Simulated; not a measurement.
# Geometry relaxation, with input and output: InSe (part 1 of 2)

System: InSe (4 atoms in the cell).
Method: DFT PBE, scalar-relativistic, plane waves, PAW, no spin polarisation.

The structure was made by swapping elements on the sites of another compound; it need not be a known phase. It belongs to a series of runs on one base structure; here: Ga -> In on all its sites, cell and atoms relaxed.

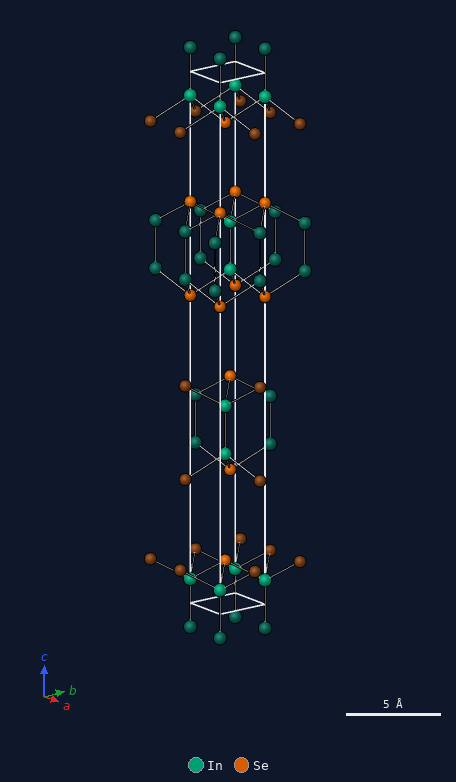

Figure 1. The starting structure (ball-and-stick view of the cell 3 times as large as that of the calculation, set on its symmetry axes, seen slightly off an axis; neighbours outside the cell are drawn fainter). Near neighbours in the crystal (not all of them lie inside the picture): In has 1 In at 2.60 Å and 3 Se at 2.63 Å; Se has 3 In at 2.63 Å.

Input:
```yaml
crystal:
  lattice:
    - [2.0115473159, 1.1613673843, 9.6015328144]
    - [-2.0115473159, 1.1613673843, 9.6015328144]
    - [0.0, -2.3227347687, 9.6015328144]
  atoms:
    - { symbol: In, position: [0.9546505236, 0.9546505236, 0.9546505236] }
    - { symbol: In, position: [0.0450161769, 0.0450161769, 0.0450161769] }
    - { symbol: Se, position: [0.245097709, 0.245097709, 0.245097709] }
    - { symbol: Se, position: [0.4212355905, 0.4212355905, 0.4212355905] }
basis:
  ecutwfc: 420
kpoints:
  mp_grid: { grid: [6, 6, 6] }
hamiltonian:
  xc: pbe
scf:
  occupations: { method: gaussian, width: 0.1 }
output:
  forces: true
  stress: true
  eigenvalues: true
relax:
  adjacent_minimum: "off"
  f_tol: 0.05
  max_steps: 60
  cell: { stress_tol: 0.5 }
```

Machine: 1 thread of AMD EPYC (Zen 3), 32 GiB of memory available, shared host.

Launch command:
```bash
dft run input.yaml --threads 1 --pin off --max-ram 2560MiB --backend cpu --events-out ev --progress --plain --runs-dir out
```

What the program printed:
```
basis.fft_grid_basis auto: the FFT boxes are laid along the combinations [[1, 0, -1], [0, 1, -1], [0, 0, 1]] of the cell's own vectors, 4.023, 4.023 and 9.878 Å long. The dense box has 27×27×72 points. Along the cell's own vectors, as sized, it would have 72×72×72, 7.11 times as many. Of the 6 symmetry operations that the crystal satisfies within crystal.symmetry.tolerance (time reversal apart; of a slab, those that keep its plane) the dense box along the cell's own vectors carries 6, and the one as laid loses 4 of those. basis.fft_grid_basis: typed keeps the cell's own vectors: state it where this run's energies or levels are differenced outside the engine with another run's, or held beside a run that keeps those vectors.
Engine: dft, x86_64-unknown-linux-gnu
Pseudopotentials: kind: paw
Pseudopotential: In, paw, valence charge 13, recommended cutoff 420 eV (normal), In.paw
Pseudopotential: Se, paw, valence charge 16, recommended cutoff 420 eV (normal), Se.paw
Functional definition: PBE
  parameter kappa = 0.804
  parameter beta = 0.06672455060314922
  exchange = pbe_x(kappa = kappa, mu = beta*pi^2/3)
  correlation = pbe_c(beta = beta)
Crystal: 4 atoms, lattice volume = 134.583 Å³
Basis set: ecut = 420 eV, 2631 PW (Γ), FFT grids on a1−a3, a2−a3, a3, exchange–correlation on 54×54×144 points (8 copies of the dense FFT grid, shifted against one another)
Bands: 35, of which v1, the nominal top of the filled ones, is band 29 counted from 1 (28 counted from 0)
Symmetry: 6 space group operations
Space group: R3m (ITA 160), of the structure as read, at distance tolerance 5.1e-5 Å
k-points: 32 of 216 (time reversal used)
Non-local potential: In, projectors of the file, l = 0: 2, l = 1: 2, l = 2: 2, l = 3: 2
Non-local potential: Se, projectors of the file, l = 0: 2, l = 1: 2, l = 2: 3, l = 3: 1
PAW form: soft (Blöchl's): semilocal exchange-correlation on the pseudo side does not see the compensation charge
PAW one-centre angular grid: In, 590 points (default); XC on 64 Gauss nodes
PAW one-centre angular grid: Se, 590 points (default); XC on 64 Gauss nodes
Initial density: superposition of atomic densities (neutral atoms: chi_scale 0, normalization atom), corrected by the library's trained network
Initial wavefunctions: pseudopotential atomic-orbital guess
Functional: x = pbe(κ = 0.804, μ = 0.2195149727645171), c = pbe(β = 0.06672455060314922)
SCF iter   1: F=—  HF=-22135.744286 eV  |F-HF|=—  |Δ(HF+E_count)|=         —  Δρ=1.90e-3  dr2=7.40e-3  ethr=1.77e-3  ⟨swp⟩=6.3  Hψ=4832  notcnv=0
preconditioner: auto → Resta (q_TF=auto, 2.371 Å⁻¹)  ε∞=3.0  [insulator: Δε(μ)=1.224 eV  Ē_g=14.060 eV  σ=0.100 eV  W_gap=1.00  n_scr=36 (ndim 8)  ℏωp=19.7 eV  f_vac=0.222  D(μ)=0.00/eV (n_scr^D=0)  ε∞_Penn≈3.0]
SCF iter   2: F=—  HF=-22135.743000 eV  |F-HF|=—  |Δ(HF+E_count)|=   1.29e-3  Δρ=7.49e-4  dr2=1.08e-3  ethr=1.28e-5  ⟨swp⟩=2.0  Hψ=1512  notcnv=0
SCF iter   3: F=—  HF=-22135.743067 eV  |F-HF|=—  |Δ(HF+E_count)|=   6.67e-5  Δρ=3.00e-4  dr2=1.72e-4  ethr=1.85e-6  ⟨swp⟩=2.0  Hψ=1308  notcnv=0
SCF iter   4: F=—  HF=-22135.743122 eV  |F-HF|=—  |Δ(HF+E_count)|=   5.51e-5  Δρ=7.50e-5  dr2=1.03e-5  ethr=2.97e-7  ⟨swp⟩=2.0  Hψ=1370  notcnv=0
SCF iter   5: F=—  HF=-22135.743136 eV  |F-HF|=—  |Δ(HF+E_count)|=   1.38e-5  Δρ=2.00e-5  dr2=7.03e-7  ethr=1.77e-8  ⟨swp⟩=2.0  Hψ=1370  notcnv=0
SCF iter   6: F=-22135.743137 eV  HF=-22135.743137 eV  |F-HF|=5.77e-8  |Δ(HF+E_count)|=   9.78e-7  Δρ=4.30e-6  dr2=3.01e-8  ethr=1.72e-10  ⟨swp⟩=9.5  Hψ=5310  notcnv=0
SCF 1 converged in 6 iterations: F = -22135.743137 eV  dr2 = 3.01e-8
  greatest PAW one-centre occupation: 1.000 electrons in one spin orbital (limit 2), on the Se atom at site 2 (counted from 0), in its partial waves of l = 2
relax step   1: F+E_penalty+E_count = -22135.74313664 eV  Δ(F+E_penalty+E_count) = +0.000e0 eV  max|allowed force component| = 1.008e0 eV/Å  Δτ_max = 0.0000 Å  P = +3.703 GPa  Ω = 134.583 Å³  (6 SCF iters, dr2 threshold 1.00e-7 eV, accepted)
Crystal: 4 atoms, lattice volume = 142.059 Å³
Basis set: ecut = 420 eV, 2763 PW (Γ), FFT grids on a1−a3, a2−a3, a3, exchange–correlation on 54×54×144 points (8 copies of the dense FFT grid, shifted against one another)
Initial density: handed on by an earlier stage of this run
Initial wavefunctions: those handed on with the density
iter 1 solved again at ethr=5.25e-4 eV; its pass at ethr=3.10e-3 eV (dr2=3.04e-1 eV) is discarded
SCF iter   1: F=—  HF=-22135.995345 eV  |F-HF|=—  |Δ(HF+E_count)|=         —  Δρ=1.55e-2  dr2=3.11e-1  ethr=5.25e-4  ⟨swp⟩=1.0  Hψ=5667  notcnv=0
preconditioner: auto → Resta (q_TF=auto, 2.350 Å⁻¹)  ε∞=3.0  [insulator: Δε(μ)=0.824 eV  Ē_g=13.685 eV  σ=0.100 eV  W_gap=1.00  n_scr=36 (ndim 8)  ℏωp=19.2 eV  f_vac=0.215  D(μ)=0.00/eV (n_scr^D=0)  ε∞_Penn≈3.0]
SCF iter   2: F=—  HF=-22135.899676 eV  |F-HF|=—  |Δ(HF+E_count)|=   9.57e-2  Δρ=5.83e-3  dr2=3.60e-2  ethr=5.25e-4  ⟨swp⟩=2.8  Hψ=1954  notcnv=0
SCF iter   3: F=—  HF=-22135.893989 eV  |F-HF|=—  |Δ(HF+E_count)|=   5.69e-3  Δρ=1.41e-3  dr2=3.19e-3  ethr=6.21e-5  ⟨swp⟩=2.0  Hψ=2188  notcnv=0  defer=17
SCF iter   4: F=—  HF=-22135.895169 eV  |F-HF|=—  |Δ(HF+E_count)|=   1.18e-3  Δρ=5.76e-4  dr2=7.72e-4  ethr=5.50e-6  ⟨swp⟩=3.0  Hψ=2031  notcnv=0  defer=17
SCF iter   5: F=—  HF=-22135.895383 eV  |F-HF|=—  |Δ(HF+E_count)|=   2.14e-4  Δρ=1.69e-4  dr2=5.81e-5  ethr=1.33e-6  ⟨swp⟩=2.6  Hψ=1769  notcnv=0  defer=17
SCF iter   6: F=—  HF=-22135.895401 eV  |F-HF|=—  |Δ(HF+E_count)|=   1.81e-5  Δρ=4.84e-5  dr2=7.28e-6  ethr=1.00e-7  ⟨swp⟩=2.0  Hψ=2031  notcnv=0  defer=17
SCF iter   7: F=—  HF=-22135.895410 eV  |F-HF|=—  |Δ(HF+E_count)|=   8.73e-6  Δρ=1.92e-5  dr2=9.32e-7  ethr=1.26e-8  ⟨swp⟩=2.0  Hψ=2031  notcnv=0  defer=17
SCF iter   8: F=-22135.895410 eV  HF=-22135.895410 eV  |F-HF|=9.79e-8  |Δ(HF+E_count)|=   6.27e-7  Δρ=5.26e-6  dr2=5.22e-8  ethr=6.90e-10  ⟨swp⟩=7.2  Hψ=5022  notcnv=0
SCF 2 converged in 8 iterations: F = -22135.895410 eV  dr2 = 5.22e-8
relax step   2: F+E_penalty+E_count = -22135.89541026 eV  Δ(F+E_penalty+E_count) = -1.523e-1 eV  max|allowed force component| = 2.919e-1 eV/Å  Δτ_max = 0.1948 Å  P = -1.207 GPa  Ω = 142.059 Å³  energy of the carried Pulay correction = -1.206e-3 eV  (8 SCF iters, dr2 threshold 4.00e-7 eV, accepted)
Crystal: 4 atoms, lattice volume = 141.453 Å³
Basis set: ecut = 420 eV, 2745 PW (Γ), FFT grids on a1−a3, a2−a3, a3, exchange–correlation on 54×54×144 points (8 copies of the dense FFT grid, shifted against one another)
iter 1 solved again at ethr=4.84e-5 eV; its pass at ethr=3.10e-3 eV (dr2=2.81e-2 eV) is discarded
SCF iter   1: F=—  HF=-22135.947731 eV  |F-HF|=—  |Δ(HF+E_count)|=         —  Δρ=4.42e-3  dr2=2.73e-2  ethr=4.84e-5  ⟨swp⟩=1.4  Hψ=5190  notcnv=0
preconditioner: auto → Resta (q_TF=auto, 2.352 Å⁻¹)  ε∞=3.0  [insulator: Δε(μ)=0.945 eV  Ē_g=13.728 eV  σ=0.100 eV  W_gap=1.00  n_scr=36 (ndim 8)  ℏωp=19.2 eV  f_vac=0.210  D(μ)=0.00/eV (n_scr^D=0)  ε∞_Penn≈3.0]
SCF iter   2: F=—  HF=-22135.939260 eV  |F-HF|=—  |Δ(HF+E_count)|=   8.47e-3  Δρ=1.82e-3  dr2=4.17e-3  ethr=4.70e-5  ⟨swp⟩=3.0  Hψ=2051  notcnv=0
SCF iter   3: F=—  HF=-22135.938442 eV  |F-HF|=—  |Δ(HF+E_count)|=   8.18e-4  Δρ=3.99e-4  dr2=3.24e-4  ethr=7.20e-6  ⟨swp⟩=2.0  Hψ=1929  notcnv=0
SCF iter   4: F=—  HF=-22135.938502 eV  |F-HF|=—  |Δ(HF+E_count)|=   5.95e-5  Δρ=1.87e-4  dr2=8.95e-5  ethr=5.58e-7  ⟨swp⟩=2.0  Hψ=2048  notcnv=0
SCF iter   5: F=—  HF=-22135.938511 eV  |F-HF|=—  |Δ(HF+E_count)|=   9.26e-6  Δρ=4.40e-5  dr2=5.68e-6  ethr=1.54e-7  ⟨swp⟩=3.0  Hψ=2028  notcnv=0
SCF iter   6: F=—  HF=-22135.938514 eV  |F-HF|=—  |Δ(HF+E_count)|=   2.97e-6  Δρ=1.62e-5  dr2=6.27e-7  ethr=9.80e-9  ⟨swp⟩=3.0  Hψ=2044  notcnv=0
SCF iter   7: F=-22135.938515 eV  HF=-22135.938515 eV  |F-HF|=3.85e-8  |Δ(HF+E_count)|=   7.32e-7  Δρ=4.88e-6  dr2=3.90e-8  ethr=6.90e-10  ⟨swp⟩=5.8  Hψ=4881  notcnv=0
SCF 3 converged in 7 iterations: F = -22135.938515 eV  dr2 = 3.90e-8
relax step   3: F+E_penalty+E_count = -22135.93851473 eV  Δ(F+E_penalty+E_count) = -4.310e-2 eV  max|allowed force component| = 2.015e-1 eV/Å  Δτ_max = 0.0673 Å  P = -0.263 GPa  Ω = 141.453 Å³  energy of the carried Pulay correction = -1.112e-3 eV  (7 SCF iters, dr2 threshold 4.00e-7 eV, accepted)
Crystal: 4 atoms, lattice volume = 138.786 Å³
Basis set: ecut = 420 eV, 2715 PW (Γ), FFT grids on a1−a3, a2−a3, a3, exchange–correlation on 54×54×144 points (8 copies of the dense FFT grid, shifted against one another)
iter 1 solved again at ethr=2.57e-5 eV; its pass at ethr=3.10e-3 eV (dr2=1.49e-2 eV) is discarded
SCF iter   1: F=—  HF=-22135.947241 eV  |F-HF|=—  |Δ(HF+E_count)|=         —  Δρ=2.10e-3  dr2=1.49e-2  ethr=2.57e-5  ⟨swp⟩=2.0  Hψ=5654  notcnv=0
preconditioner: auto → Resta (q_TF=auto, 2.359 Å⁻¹)  ε∞=3.0  [insulator: Δε(μ)=0.891 eV  Ē_g=13.779 eV  σ=0.100 eV  W_gap=1.00  n_scr=36 (ndim 8)  ℏωp=19.4 eV  f_vac=0.201  D(μ)=0.00/eV (n_scr^D=0)  ε∞_Penn≈3.0]
SCF iter   2: F=—  HF=-22135.944080 eV  |F-HF|=—  |Δ(HF+E_count)|=   3.16e-3  Δρ=8.71e-4  dr2=8.12e-4  ethr=2.57e-5  ⟨swp⟩=2.0  Hψ=1283  notcnv=0
SCF iter   3: F=—  HF=-22135.943930 eV  |F-HF|=—  |Δ(HF+E_count)|=   1.50e-4  Δρ=4.02e-4  dr2=1.68e-4  ethr=1.40e-6  ⟨swp⟩=2.7  Hψ=1791  notcnv=0
SCF iter   4: F=—  HF=-22135.943939 eV  |F-HF|=—  |Δ(HF+E_count)|=   9.38e-6  Δρ=8.91e-5  dr2=1.71e-5  ethr=2.89e-7  ⟨swp⟩=2.1  Hψ=2034  notcnv=0
SCF iter   5: F=—  HF=-22135.943945 eV  |F-HF|=—  |Δ(HF+E_count)|=   5.83e-6  Δρ=2.82e-5  dr2=2.05e-6  ethr=2.94e-8  ⟨swp⟩=2.0  Hψ=2048  notcnv=0
SCF iter   6: F=-22135.943947 eV  HF=-22135.943946 eV  |F-HF|=4.69e-7  |Δ(HF+E_count)|=   1.14e-6  Δρ=1.02e-5  dr2=2.80e-7  ethr=6.90e-10  ⟨swp⟩=6.9  Hψ=4930  notcnv=0
SCF 4 converged in 6 iterations: F = -22135.943947 eV  dr2 = 2.80e-7
relax step   4: F+E_penalty+E_count = -22135.94394691 eV  Δ(F+E_penalty+E_count) = -5.432e-3 eV  max|allowed force component| = 4.619e-2 eV/Å  Δτ_max = 0.0304 Å  P = -0.071 GPa  Ω = 138.786 Å³  energy of the carried Pulay correction = -6.912e-4 eV  (6 SCF iters, dr2 threshold 4.00e-7 eV, accepted)
Basis set: ecut = 420 eV, 2715 PW (Γ), FFT grids on a1−a3, a2−a3, a3, exchange–correlation on 60×60×144 points (8 copies of the dense FFT grid, shifted against one another)
Initial wavefunctions: pseudopotential atomic-orbital guess (no wavefunctions were taken with the density)
iter 1 solved again at ethr=4.14e-7 eV; its pass at ethr=3.10e-3 eV (dr2=2.40e-4 eV) is discarded
SCF iter   1: F=—  HF=-22135.932587 eV  |F-HF|=—  |Δ(HF+E_count)|=         —  Δρ=4.07e-4  dr2=7.11e-6  ethr=4.14e-7  ⟨swp⟩=2.2  Hψ=6804  notcnv=0
preconditioner: auto → Resta (q_TF=auto, 2.359 Å⁻¹)  ε∞=3.0  [insulator: Δε(μ)=0.902 eV  Ē_g=13.763 eV  σ=0.100 eV  W_gap=1.00  n_scr=36 (ndim 8)  ℏωp=19.4 eV  f_vac=0.203  D(μ)=0.00/eV (n_scr^D=0)  ε∞_Penn≈3.0]
SCF iter   2: F=—  HF=-22135.940876 eV  |F-HF|=—  |Δ(HF+E_count)|=   8.29e-3  Δρ=2.05e-4  dr2=1.68e-6  ethr=1.23e-8  ⟨swp⟩=3.0  Hψ=1906  notcnv=0
SCF iter   3: F=—  HF=-22135.944485 eV  |F-HF|=—  |Δ(HF+E_count)|=   3.61e-3  Δρ=3.13e-5  dr2=4.11e-7  ethr=2.90e-9  ⟨swp⟩=3.0  Hψ=1628  notcnv=0
SCF iter   4: F=—  HF=-22135.944566 eV  |F-HF|=—  |Δ(HF+E_count)|=   8.11e-5  Δρ=9.94e-6  dr2=8.12e-8  ethr=7.09e-10  ⟨swp⟩=2.0  Hψ=1330  notcnv=0
SCF iter   5: F=—  HF=-22135.944573 eV  |F-HF|=—  |Δ(HF+E_count)|=   6.78e-6  Δρ=1.83e-6  dr2=4.71e-9  ethr=1.40e-10  ⟨swp⟩=2.0  Hψ=1361  notcnv=0
SCF iter   6: F=-22135.944573 eV  HF=-22135.944573 eV  |F-HF|=5.70e-9  |Δ(HF+E_count)|=   1.45e-7  Δρ=6.00e-7  dr2=1.26e-9  ethr=6.90e-12  ⟨swp⟩=5.4  Hψ=3880  notcnv=0
SCF 5 converged in 6 iterations: F = -22135.944573 eV  dr2 = 1.26e-9
relax step   5: F+E_penalty+E_count = -22135.94457269 eV  Δ(F+E_penalty+E_count) = -6.258e-4 eV  max|allowed force component| = 4.601e-2 eV/Å  Δτ_max = 0.0000 Å  P = -0.075 GPa  Ω = 138.786 Å³  stress off target by 2.28e-1 GPa  SCF on the basis re-selected at this cell (its energy is not comparable with the rows above)  (6 SCF iters)
```

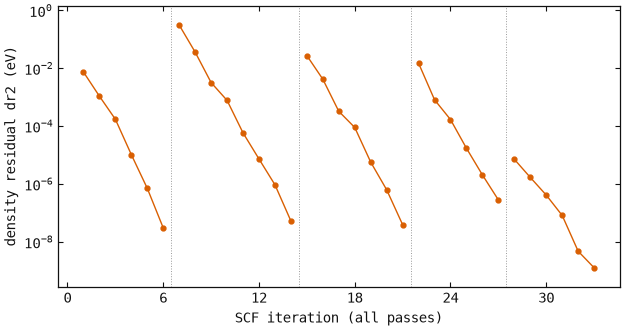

Figure 2. Convergence of the self-consistent field: density residual dr2 against the SCF iteration. The dotted lines part the SCF passes of the relaxation: geometry steps, rejected trials and re-solves on a re-selected basis. The 5 passes take 6 to 8 iterations each, 33 in all.

Timing: the PBE cell relaxation behind this (4 atoms in its input) needed 55 s of wall time on one thread of AMD EPYC 7R43 (Zen 3). The machine was shared, and the program was a development build.
